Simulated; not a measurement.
**Single-point calculation of CoSn$_{2}$**

The run: single-point calculation of CoSn$_{2}$ (I4/mcm, 6 atoms in the cell). Method and program: DFT PBE, scalar-relativistic, plane waves, PAW, no spin polarisation.

The structure derives from an entry of the Crystallography Open Database. Figures and captions count atoms from 1; the log counts them from 0 in places.

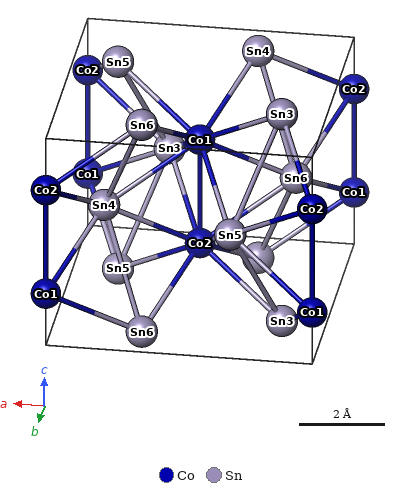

**Figure 1.** The structure as given in the input (ball-and-stick view of the cell 2 times as large as that of the calculation, set on its symmetry axes, seen at an oblique angle; atoms are numbered from 1 in the order of the input).

### Input
```yaml
crystal:
  lattice:
    - [-3.1902694322, 3.1902694322, 2.7410806426]
    - [3.1902694322, -3.1902694322, 2.7410806426]
    - [3.1902694322, 3.1902694322, -2.7410806426]
  atoms:
    - { symbol: Co, position: [0.25, 0.25, 0.0] }
    - { symbol: Co, position: [0.75, 0.75, 0.0] }
    - { symbol: Sn, position: [0.6661601447, 0.1661601447, 0.8323202895] }
    - { symbol: Sn, position: [0.1661601447, 0.3338398553, 0.5] }
    - { symbol: Sn, position: [0.3338398553, 0.8338398553, 0.1676797105] }
    - { symbol: Sn, position: [0.8338398553, 0.6661601447, 0.5] }
basis:
  ecutwfc: 420
kpoints:
  mp_grid: { grid: [12, 12, 12] }
hamiltonian:
  xc: pbe
scf:
  occupations: { method: gaussian, width: 0.15 }
output:
  forces: true
  stress: true
  eigenvalues: true
  write_density: true
  write_potential: true
  elf: true
  volumetric_format: npy
```

Launched with:
```bash
dft run input.yaml --threads 1 --pin off --max-ram 2560MiB --backend cpu --events-out ev --progress --plain --runs-dir out
```

### The program's output
```
Engine: dft, x86_64-unknown-linux-gnu
Pseudopotentials: kind: paw
Pseudopotential: Co, paw, valence charge 17, recommended cutoff 420 eV (normal), Co.paw
Pseudopotential: Sn, paw, valence charge 14, recommended cutoff 420 eV (normal), Sn.paw
Functional definition: PBE
  parameter kappa = 0.804
  parameter beta = 0.06672455060314922
  exchange = pbe_x(kappa = kappa, mu = beta*pi^2/3)
  correlation = pbe_c(beta = beta)
Crystal: 6 atoms, lattice volume = 111.593 Å³
Basis set: ecut = 420 eV, 2185 PW (Γ), exchange–correlation on 72×72×72 points (8 copies of the dense FFT grid, shifted against one another)
Bands: 54, of which v1, the nominal top of the filled ones, is band 45 counted from 1 (44 counted from 0)
Symmetry: 16 space group operations
Space group: I4/mcm (ITA 140), of the structure as read, at distance tolerance 4.8e-5 Å
k-points: 163 of 1728
Non-local potential: Co, projectors of the file, l = 0: 3, l = 1: 2, l = 2: 3, l = 3: 1
Non-local potential: Sn, projectors of the file, l = 0: 2, l = 1: 2, l = 2: 2, l = 3: 2
PAW form: soft (Blöchl's): semilocal exchange-correlation on the pseudo side does not see the compensation charge
PAW one-centre angular grid: Co, 590 points (default); XC on 64 Gauss nodes
PAW one-centre angular grid: Sn, 590 points (default); XC on 64 Gauss nodes
Initial density: superposition of atomic densities (neutral atoms: chi_scale 0, normalization atom), corrected by the library's trained network
Initial wavefunctions: pseudopotential atomic-orbital guess
Functional: x = pbe(κ = 0.804, μ = 0.2195149727645171), c = pbe(β = 0.06672455060314922)
SCF iter   1: F=—  HF=-34349.422799 eV  |F-HF|=—  |Δ(HF+E_count)|=         —  Δρ=1.24e-2  dr2=1.62e-1  ethr=1.77e-3  ⟨swp⟩=7.1  Hψ=35023  notcnv=0  defer=2
preconditioner: auto → Kerker (q_TF=auto, 2.632 Å⁻¹)  [metal: Δε(μ)=0.011 eV  Ē_g=16.105 eV  σ=0.150 eV  W_gap=0.04  n_scr=34 (ndim 8)  ℏωp=30.2 eV  f_vac=0.000  D(μ)=3.36/eV (n_scr^D=18)]
SCF iter   2: F=—  HF=-34349.415534 eV  |F-HF|=—  |Δ(HF+E_count)|=   7.27e-3  Δρ=4.73e-3  dr2=3.23e-2  ethr=1.80e-4  ⟨swp⟩=1.0  Hψ=10269  notcnv=0  defer=2
SCF iter   3: F=—  HF=-34349.413550 eV  |F-HF|=—  |Δ(HF+E_count)|=   1.98e-3  Δρ=1.01e-3  dr2=2.35e-3  ethr=3.59e-5  ⟨swp⟩=1.1  Hψ=8408  notcnv=0  defer=2
SCF iter   4: F=—  HF=-34349.413451 eV  |F-HF|=—  |Δ(HF+E_count)|=   9.93e-5  Δρ=3.29e-4  dr2=9.59e-5  ethr=2.61e-6  ⟨swp⟩=1.9  Hψ=9212  notcnv=0  defer=2
SCF iter   5: F=—  HF=-34349.413438 eV  |F-HF|=—  |Δ(HF+E_count)|=   1.29e-5  Δρ=9.44e-5  dr2=1.06e-5  ethr=1.07e-7  ⟨swp⟩=2.1  Hψ=15417  notcnv=0  defer=2
SCF iter   6: F=—  HF=-34349.413437 eV  |F-HF|=—  |Δ(HF+E_count)|=   1.14e-6  Δρ=3.39e-5  dr2=1.92e-6  ethr=1.18e-8  ⟨swp⟩=2.3  Hψ=15743  notcnv=0  defer=2
SCF iter   7: F=—  HF=-34349.413437 eV  |F-HF|=—  |Δ(HF+E_count)|=   2.97e-7  Δρ=1.45e-5  dr2=1.89e-7  ethr=2.13e-9  ⟨swp⟩=2.0  Hψ=10967  notcnv=0  defer=2
SCF iter   8: F=-34349.413437 eV  HF=-34349.413437 eV  |F-HF|=1.12e-8  |Δ(HF+E_count)|=   7.48e-9  Δρ=4.06e-6  dr2=1.71e-8  ethr=1.11e-10  ⟨swp⟩=12.4  Hψ=56777  notcnv=0
SCF 1 converged in 8 iterations: F = -34349.413437 eV  dr2 = 1.71e-8
  greatest PAW one-centre occupation: 1.001 electrons in one spin orbital (limit 2), on the Co atom at site 1 (counted from 0), in its partial waves of l = 1
SCF converged after 8 iterations
Free energy (F): -34349.413437 eV
Harris-Foulkes:  -34349.413437 eV  (|F-HF|=1.12e-8)
Internal energy: -34349.374868 eV  (E = F + TS)
E sigma→0 (E₀):  -34349.394152 eV
Entropy (-TS):   -0.038569 eV (-6.428 meV/atom)
Fermi energy:    14.677630 eV
--- Per-component energies (eV) ---
  E_band       = -721.599942
  E_kinetic    = 1660.979073
  E_local      = -10000.914075  (includes V_loc(G=0)·N_el)
  E_nonlocal   = 792.924890
  E_hartree    = 5022.348952
  E_xc         = -1847.698280
  E_vxc        = -794.771487  (∫ρ·V_xc dr)
  E_paw        = -19591.134167  (= ΣΔE_a)
  E_vpaw       = -2424.522995  (= ΣTr[D̂ρ^β])
  E_aug_tail   = 0.000095  (compensation charges beyond the density's cutoff)
  E_ewald      = -10385.881354
  E_smearing   = -0.038569  (= −TS)
  E_closure    = 0.000000  (closes the sum)
  Σ components = -34349.413437   (vs F -34349.413437, Δ=0.00e0)
--- Forces (eV/Å), atoms counted from 1 ---
  atom   1  Co    -0.00000000     0.00000000     0.00000000
  atom   2  Co     0.00000000     0.00000000    -0.00000000
  atom   3  Sn     0.00561053     0.00561053     0.00000000
  atom   4  Sn    -0.00561053     0.00561053    -0.00000000
  atom   5  Sn    -0.00561053    -0.00561053    -0.00000000
  atom   6  Sn     0.00561053    -0.00561053     0.00000000
  max |Σ_I F_I| component: 4.51e-17 eV/Å
--- Stress (GPa, compression-positive) ---
       -0.074176       0.000000       0.000000
        0.000000      -0.074176      -0.000000
        0.000000      -0.000000       0.192206
  P = ⅓ Tr σ = 0.0146 GPa (0.146 kbar)
--- Band table (eV; the first three rows and the last of 163) ---
  k-point 0: bands = ["-79.7297", "-79.7244", "-43.0840", "-43.0520", "-43.0520", "-43.0462", "-43.0462", "-43.0214", "-6.9038", "-6.8675", "-6.8584", "-6.8511", "-6.8474", "-6.8474", "-6.8275", "-6.8275", "-6.8165", "-6.7728", "-6.7582", "-6.7103", "-6.7103", "-6.7053", "-6.6960", "-6.6952", "-6.6952", "-6.6389", "-6.6389", "-6.6371", "2.7448", "8.4521", "9.4912", "9.4912", "11.2124", "11.2124", "11.5012", "11.8560", "12.2585", "12.2585", "12.3621", "12.4991", "12.8618", "13.4172", "13.6256", "13.6717", "14.1354", "14.1354", "15.0753", "15.0987", "15.0987", "15.3479", "17.2607", "19.4903", "19.4903", "19.9035"]
  k-point 1: bands = ["-79.7296", "-79.7244", "-43.0840", "-43.0520", "-43.0520", "-43.0462", "-43.0462", "-43.0214", "-6.9059", "-6.8719", "-6.8652", "-6.8624", "-6.8455", "-6.8435", "-6.8276", "-6.8165", "-6.8038", "-6.7723", "-6.7585", "-6.7199", "-6.7138", "-6.6974", "-6.6957", "-6.6954", "-6.6916", "-6.6498", "-6.6395", "-6.6280", "2.7988", "8.2741", "9.3095", "9.4879", "10.9705", "11.2385", "11.7050", "11.9233", "12.0724", "12.2148", "12.4553", "12.6687", "12.8603", "13.5399", "13.6338", "13.8891", "14.1278", "14.1394", "15.0476", "15.2193", "15.2401", "15.4771", "17.3206", "18.6917", "18.8135", "20.7363"]
  k-point 2: bands = ["-79.7296", "-79.7244", "-43.0840", "-43.0520", "-43.0520", "-43.0462", "-43.0462", "-43.0214", "-6.9149", "-6.8823", "-6.8794", "-6.8585", "-6.8412", "-6.8411", "-6.8280", "-6.8004", "-6.7959", "-6.7599", "-6.7580", "-6.7334", "-6.7204", "-6.6970", "-6.6960", "-6.6891", "-6.6829", "-6.6614", "-6.6405", "-6.6216", "2.9605", "7.7376", "8.9875", "9.4771", "10.8443", "11.3164", "11.5608", "11.7187", "12.1757", "12.3542", "12.5436", "12.8571", "12.9493", "13.6346", "13.7692", "14.1078", "14.1254", "14.3656", "15.1145", "15.5964", "15.6068", "15.8572", "17.5196", "17.8400", "18.0770", "21.6087"]
  k-point 162: bands = ["-79.7296", "-79.7244", "-43.0841", "-43.0521", "-43.0521", "-43.0462", "-43.0462", "-43.0214", "-6.9334", "-6.9265", "-6.9166", "-6.8748", "-6.8125", "-6.8125", "-6.8039", "-6.8039", "-6.7705", "-6.7705", "-6.7652", "-6.7320", "-6.7065", "-6.6708", "-6.6708", "-6.6697", "-6.6676", "-6.6606", "-6.6606", "-6.6557", "6.1690", "6.1690", "6.4794", "7.4262", "8.3825", "8.8773", "11.9132", "11.9132", "12.5568", "12.8969", "13.1539", "13.6419", "13.8623", "14.0385", "14.0385", "14.8115", "14.9624", "16.2420", "17.2605", "17.3371", "17.3371", "17.4817", "17.4817", "19.9914", "20.6836", "20.6836"]
```

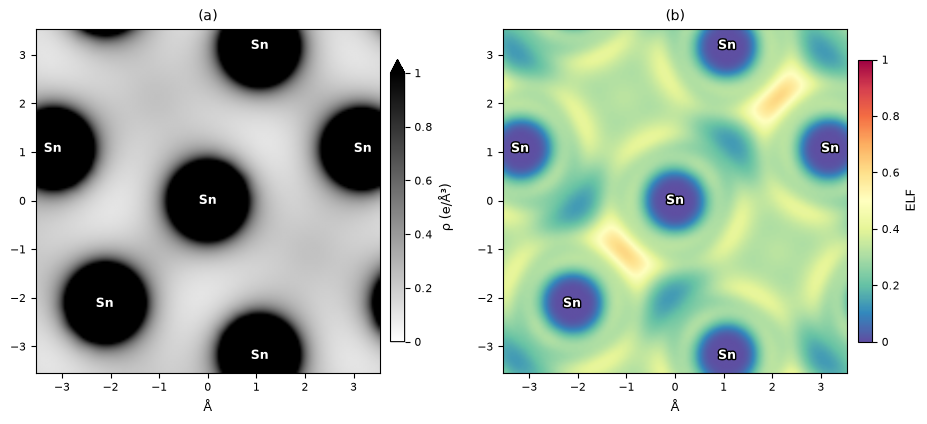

**Figure 2.** (a) valence electron density; (b) electron localisation function on the (001) plane of the conventional cell. The section cuts through Sn sites. Sn–Sn (3.00 Å): the density is about 0.28 e/Å³ at the midpoint; the ELF peaks at about 0.60 between the atoms. Away from the nuclei the density in this plane falls to 0.11 e/Å³ at its lowest. In a PAW calculation such maps are meaningful between the atoms, not at the nuclei.

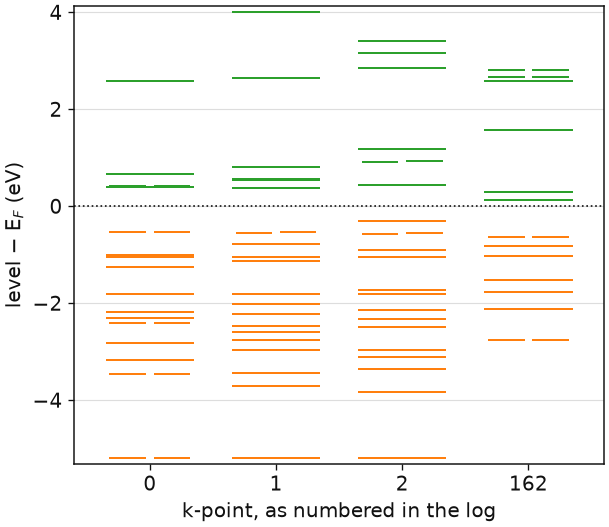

**Figure 3.** Kohn–Sham levels near the Fermi level (dotted) at the few k-points that the log prints; levels within 0.02 eV of each other stand side by side. The system is metallic on the full mesh.

### Summary

| quantity | value |
| --- | --- |
| outcome | converged |
| space group (tolerance 0.01 Å) | I4/mcm (140) |
| electrons treated | 90 |
| free energy | −34349.4134 eV |
| Fermi energy | 14.678 eV |
| gap on the k-point mesh | none (metallic) |
| pressure | 0.01 GPa |
| largest force (length of the vector) | 0.008 eV/Å |
| hardware | 1 thread of AMD EPYC (Zen 3), 189 GiB of memory available, shared host |
| wall time | 2.5 min |
| peak memory | 0.87 GiB |

### Remarks

The run has no spin polarisation, so a magnetic state may lie lower.
